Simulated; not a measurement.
**TiSeS: single-point calculation**

The run: single-point calculation of TiSeS (P3m1, 3 atoms in the cell). Method and program: DFT LDA, scalar-relativistic, plane waves, PAW, no spin polarisation.

The structure derives from a Materials Project entry. Figures and captions count atoms from 1; the log counts them from 0 in places.

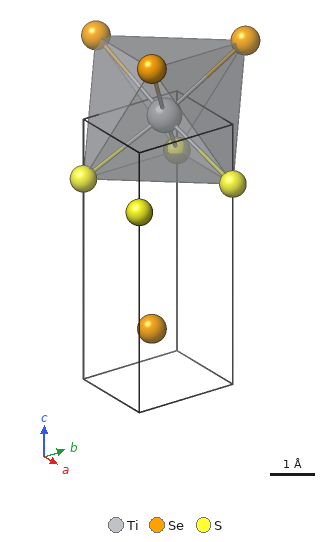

Figure 1. The input geometry (polyhedral view of the cell of the calculation, seen slightly off an axis; polyhedra are completed across the faces of the cell).

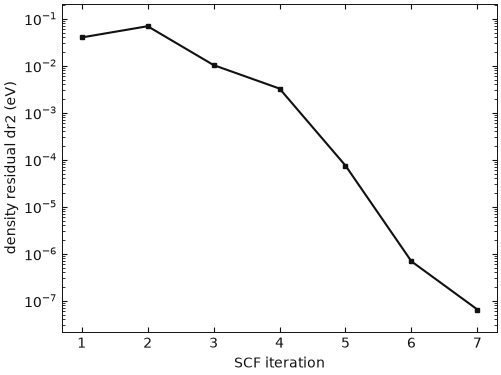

Figure 2. Convergence of the self-consistent field: density residual dr2 against the SCF iteration. The residual falls almost steadily, with no more than small rises.

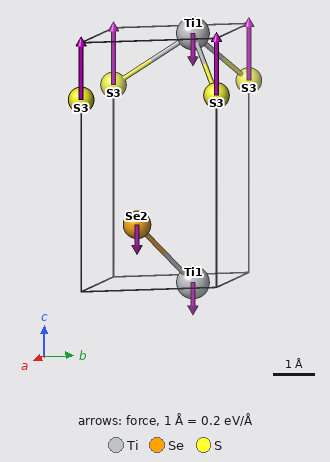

Figure 3. Forces on the atoms as pink arrows (ball-and-stick view of the cell of the calculation, seen slightly off an axis; atoms are numbered from 1 in the order of the input). The largest act on S3 (0.32 eV/Å); Ti1 (0.17 eV/Å); Se2 (0.15 eV/Å). The geometry is not a stationary point of this energy.

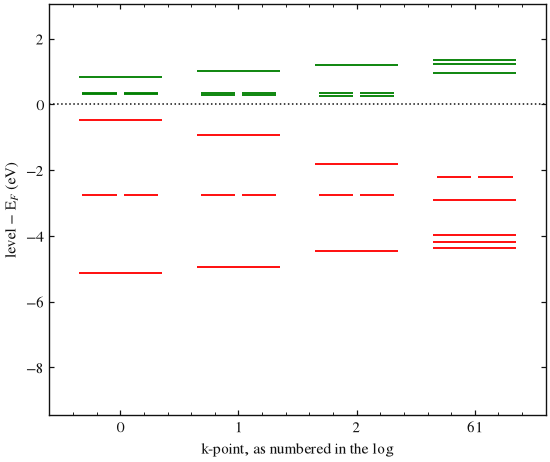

Figure 4. Kohn–Sham levels near the Fermi level (dotted) at the few k-points that the log prints; levels within 0.02 eV of each other stand side by side. The system is metallic on the full mesh.

These pictures come from the run below.

Input file
```yaml
crystal:
  lattice:
    - [3.4882679803, 0.0, 0.0]
    - [-1.7441339901, 3.0209286861, 0.0]
    - [0.0, 0.0, 6.18189375]
  atoms:
    - { symbol: Ti, position: [0.33333333, 0.66666667, 0.9859768] }
    - { symbol: Se, position: [0.66666667, 0.33333333, 0.24321068] }
    - { symbol: S, position: [0.0, 0.0, 0.77081351] }
basis:
  ecutwfc: 420
  fft_grid_basis: typed
kpoints:
  mp_grid: { grid: [9, 9, 6] }
hamiltonian:
  xc: lda
  pseudopotentials: { kind: paw }
scf:
  occupations: { method: gaussian, width: 0.05 }
output:
  forces: true
  stress: true
  eigenvalues: true
  bader: true
  write_density: true
  volumetric_format: npy
```

Command:
```bash
dft run input.yaml --threads 1 --pin off --max-ram 2560MiB --backend cpu --events-out ev --progress --plain --runs-dir out
```

What the program printed
```
Engine: dft, aarch64-unknown-linux-gnu
Pseudopotentials: kind: paw
Pseudopotential: Ti, paw, valence charge 12, recommended cutoff 420 eV (normal), Ti.paw
Pseudopotential: Se, paw, valence charge 16, recommended cutoff 420 eV (normal), Se.paw
Pseudopotential: S, paw, valence charge 6, recommended cutoff 420 eV (normal), S.paw
Functional definition: SPW92
  exchange = slater_x
  correlation = pw_c
Crystal: 3 atoms, lattice volume = 65.144 Å³
Basis set: ecut = 420 eV, 1287 PW (Γ)
Bands: 21, of which v1, the nominal top of the filled ones, is band 17 counted from 1 (16 counted from 0)
Symmetry: 6 space group operations
Space group: P3m1 (ITA 156), of the structure as read, at distance tolerance 4.0e-5 Å
k-points: 62 of 486 (time reversal used)
Non-local potential: Ti, projectors of the file, l = 0: 3, l = 1: 2, l = 2: 3, l = 3: 1
Non-local potential: Se, projectors of the file, l = 0: 2, l = 1: 2, l = 2: 3, l = 3: 1
Non-local potential: S, projectors of the file, l = 0: 2, l = 1: 2, l = 2: 2
PAW form: soft (Blöchl's): semilocal exchange-correlation on the pseudo side does not see the compensation charge
PAW frozen core: Ti, regenerated for the run's functional, and the local potential with it (the file was generated under x = pbe(κ = 0.804, μ = 0.2195149727645171), c = pbe(β = 0.06672455060314922))
PAW frozen core: Se, regenerated for the run's functional, and the local potential with it (the file was generated under x = pbe(κ = 0.804, μ = 0.2195149727645171), c = pbe(β = 0.06672455060314922))
PAW frozen core: S, regenerated for the run's functional, and the local potential with it (the file was generated under x = pbe(κ = 0.804, μ = 0.2195149727645171), c = pbe(β = 0.06672455060314922))
PAW one-centre angular grid: Ti, 590 points (default); XC on 64 Gauss nodes
PAW one-centre angular grid: Se, 590 points (default); XC on 64 Gauss nodes
PAW one-centre angular grid: S, 110 points (default); XC on 64 Gauss nodes
Initial density: superposition of atomic densities (neutral atoms: chi_scale 0, normalization atom), corrected by the library's trained network
Initial wavefunctions: pseudopotential atomic-orbital guess
Functional: x = slater, c = lda
SCF iter   1: F=—  HF=-8706.796620 eV  |F-HF|=—  |Δ(HF+E_count)|=         —  Δρ=6.22e-3  dr2=3.99e-2  ethr=1.77e-3  ⟨swp⟩=5.4  Hψ=5840  notcnv=0
preconditioner: auto → LDOS  [insulator: Δε(μ)=0.074 eV  Ē_g=6.785 eV  σ=0.050 eV  W_gap=0.70  n_scr=22 (ndim 8)  ℏωp=18.4 eV  f_vac=0.060  D(μ)=0.56/eV (n_scr^D=2)  ε∞_Penn≈8.4  β→1.0]
SCF iter   2: F=—  HF=-8706.803434 eV  |F-HF|=—  |Δ(HF+E_count)|=   6.81e-3  Δρ=5.76e-3  dr2=6.92e-2  ethr=1.17e-4  ⟨swp⟩=2.1  Hψ=2496  notcnv=0  defer=2
SCF iter   3: F=—  HF=-8706.791128 eV  |F-HF|=—  |Δ(HF+E_count)|=   1.23e-2  Δρ=2.19e-3  dr2=1.03e-2  ethr=1.17e-4  ⟨swp⟩=2.0  Hψ=2020  notcnv=0  defer=2
SCF iter   4: F=—  HF=-8706.789527 eV  |F-HF|=—  |Δ(HF+E_count)|=   1.60e-3  Δρ=1.47e-3  dr2=3.26e-3  ethr=3.04e-5  ⟨swp⟩=1.9  Hψ=1864  notcnv=0  defer=2
SCF iter   5: F=—  HF=-8706.789161 eV  |F-HF|=—  |Δ(HF+E_count)|=   3.66e-4  Δρ=1.98e-4  dr2=7.49e-5  ethr=9.58e-6  ⟨swp⟩=1.9  Hψ=1426  notcnv=0  defer=2
SCF iter   6: F=—  HF=-8706.789147 eV  |F-HF|=—  |Δ(HF+E_count)|=   1.42e-5  Δρ=2.95e-5  dr2=6.87e-7  ethr=2.20e-7  ⟨swp⟩=2.0  Hψ=1585  notcnv=0  defer=2
SCF iter   7: F=-8706.789147 eV  HF=-8706.789147 eV  |F-HF|=3.43e-8  |Δ(HF+E_count)|=   5.44e-8  Δρ=1.02e-5  dr2=6.49e-8  ethr=2.94e-10  ⟨swp⟩=6.0  Hψ=5702  notcnv=0
SCF 1 converged in 7 iterations: F = -8706.789147 eV  dr2 = 6.49e-8
  greatest PAW one-centre occupation: 1.000 electrons in one spin orbital (limit 2), on the Se atom at site 1 (counted from 0), in its partial waves of l = 2
SCF converged after 7 iterations
Free energy (F): -8706.789147 eV
Harris-Foulkes:  -8706.789147 eV  (|F-HF|=3.43e-8)
Internal energy: -8706.788474 eV  (E = F + TS)
E sigma→0 (E₀):  -8706.788810 eV
Entropy (-TS):   -0.000673 eV (-0.224 meV/atom)
Fermi energy:    7.682410 eV
--- Per-component energies (eV) ---
  E_band       = -611.831493
  E_kinetic    = 497.081095
  E_local      = -4294.471587  (includes V_loc(G=0)·N_el)
  E_nonlocal   = -549.562386
  E_hartree    = 2002.513578
  E_xc         = -296.799998
  E_vxc        = -308.216157  (∫ρ·V_xc dr)
  E_paw        = -3393.509129  (= ΣΔE_a)
  E_vpaw       = 38.309770  (= ΣTr[D̂ρ^β])
  E_aug_tail   = -0.000508  (compensation charges beyond the density's cutoff)
  E_ewald      = -2674.736048
  E_core_change = 2.696510  (= ΣΔE_core)
  E_smearing   = -0.000673  (= −TS)
  E_closure    = -0.000000  (closes the sum)
  Σ components = -8706.789147   (vs F -8706.789147, Δ=0.00e0)
--- Forces (eV/Å), atoms counted from 1 ---
  atom   1  Ti    -0.00000000    -0.00000000    -0.16507814
  atom   2  Se    -0.00000000     0.00000000    -0.15122265
  atom   3  S      0.00000000    -0.00000000     0.31635619
  max |Σ_I F_I| component: 5.54e-5 eV/Å
--- Stress (GPa, compression-positive) ---
       -5.974767       0.000000      -0.000000
        0.000000      -5.974767      -0.000000
       -0.000000      -0.000000      -3.655532
  P = ⅓ Tr σ = -5.2017 GPa (-52.017 kbar)
--- Band table (eV; the first three rows and the last of 62) ---
  k-point 0: bands = ["-49.3805", "-39.6741", "-39.6741", "-39.6463", "-39.6463", "-39.6332", "-25.9175", "-25.8967", "-25.8967", "-6.0955", "-4.7258", "2.5537", "4.9224", "4.9224", "7.2247", "8.0041", "8.0041", "8.0456", "8.0456", "8.5263", "11.1696"]
  k-point 1: bands = ["-49.3805", "-39.6741", "-39.6741", "-39.6463", "-39.6463", "-39.6332", "-25.9175", "-25.8967", "-25.8967", "-6.0560", "-4.7936", "2.7461", "4.9270", "4.9270", "6.7461", "7.9813", "7.9813", "8.0433", "8.0433", "8.7000", "11.2102"]
  k-point 2: bands = ["-49.3805", "-39.6741", "-39.6741", "-39.6462", "-39.6462", "-39.6332", "-25.9175", "-25.8967", "-25.8967", "-5.9634", "-4.9410", "3.2316", "4.9363", "4.9363", "5.8825", "7.9372", "7.9372", "8.0382", "8.0382", "8.8760", "11.2915"]
  k-point 61: bands = ["-49.3700", "-39.6728", "-39.6728", "-39.6468", "-39.6464", "-39.6321", "-25.9731", "-25.9696", "-25.8921", "-4.3720", "-4.3657", "3.3157", "3.5031", "3.7232", "4.7647", "5.4719", "5.4844", "8.6409", "8.9267", "9.0214", "10.7820"]
--- Bader charges: 3 sites ---
  site symbol  charge [e]  shift [e]
     0     Ti      1.5834     0.0002
     1     Se     -0.7070     0.0003
     2      S     -0.8764     0.0004
  estimated error of the sums over rays = 6.4e-4 e
```

Summary

| quantity | value |
| --- | --- |
| outcome | converged |
| space group (tolerance 0.01 Å) | P3m1 (156) |
| electrons treated | 34 |
| free energy | −8706.7891 eV |
| Fermi energy | 7.682 eV |
| gap on the k-point mesh | none (metallic) |
| pressure | −5.20 GPa |
| largest force (length of the vector) | 0.316 eV/Å |
| hardware | 1 thread of Arm Neoverse N1, 98 GiB of memory available, shared host |
| wall time | 60 s |
| peak memory | 0.38 GiB |

Notes

The cell is under a tension of 5.2 GPa at this level, so it is not at its equilibrium volume.
